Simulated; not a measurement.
# From density of states to photoemission: In

In (space group I4/mmm, No. 139), with a = 3.251 Å and c = 4.947 Å. Calculated with the PBE functional (a plane-wave cutoff of 420 eV and 18 × 18 × 18 k-points); the density of states was taken on 24 × 24 × 24 k-points. Each shell's density of states is weighted with its atomic cross section and broadened (Gaussian of 0.2 eV, Lorentzian of 0.1 eV growing by 0.05 eV per eV of depth).

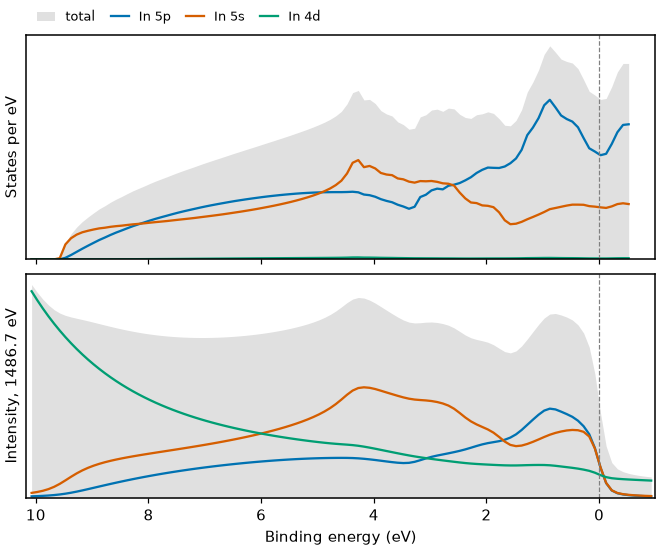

Of the filled states in the plot 55 % are In 5p, but they give 35 % of the intensity that these states yield at 1486.7 eV, since their cross section per electron is small. In the plot the spectrum peaks at 0.8 eV (In 5p, 48 %) and 4.3 eV (In 5s, 54 %). Another strong line lies outside the plot: In 4d at 14.5 eV. Measured levels of such inner shells lie deeper. Spin–orbit coupling, left out here, splits the In 4d line. With the lifetime broadening chosen here, its tail reaches into the plot and counts in the shares.

Measured spectra hold satellites and a background too, and their peaks are shifted by self-energy effects. The run has no spin–orbit coupling, which matters for In.

Run time: 8.4 s on 4 threads of Arm Neoverse V1, shared host (SCF, fields at the nuclei and DOS, PBE, In, 1 atom, k-mesh 18×18×18, cutoff 420 eV, dense mesh 24×24×24).
